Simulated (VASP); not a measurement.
# Electronic density of states of LaBi

LaBi, cubic, space group Fm3̄m (No. 225), a = 6.505 Å. Calculated in VASP with the LDA functional (8 × 8 × 8 k-points). The cell was relaxed with LDA. Zero is the Fermi level.

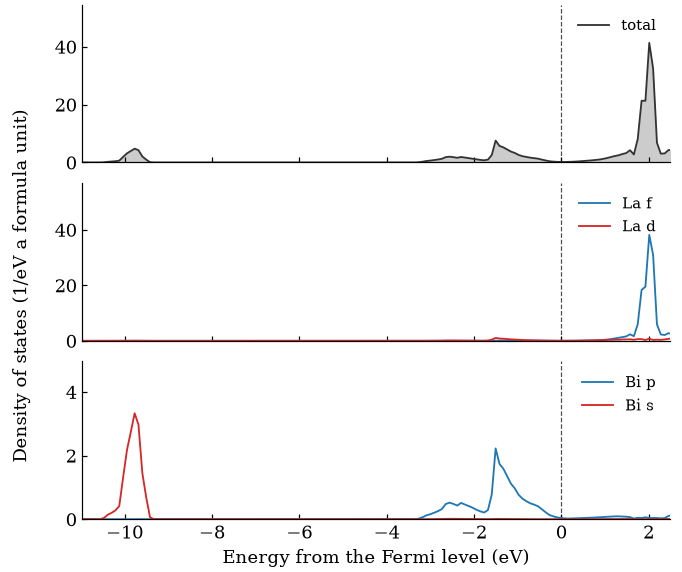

At the Fermi level there are 0.16 states per eV and formula unit. That is little: over the 2 eV below, the mean is 2.2, so the Fermi level sits in a dip. Free of electron–phonon enhancement, the electronic heat capacity that goes with it has γ = 0.37 mJ/(mol K²). From about −3.3 eV up to zero the filled states follow one another without a break and hold 6 electrons a formula unit. The next group, from −10.5 to −9.4 eV, holds 2 electrons: mostly Bi s (about 70 %). The run's other 18 electrons a formula unit lie deeper. The curves by orbital and the shares of the total count only what lies inside spheres round the atoms; the rest lies between them. Spin–orbit coupling is left out; with Bi in the crystal it would split and shift some of these bands. LDA puts the empty La 4f states 2 to 3 eV too low.

Measured cost: 8 s on 2 MPI ranks of AMD EPYC 9R45 (Zen 5), shared host (VASP, SCF and DOS, LDA, LaBi, 2 atoms, k-mesh 8×8×8, cutoff 400 eV).
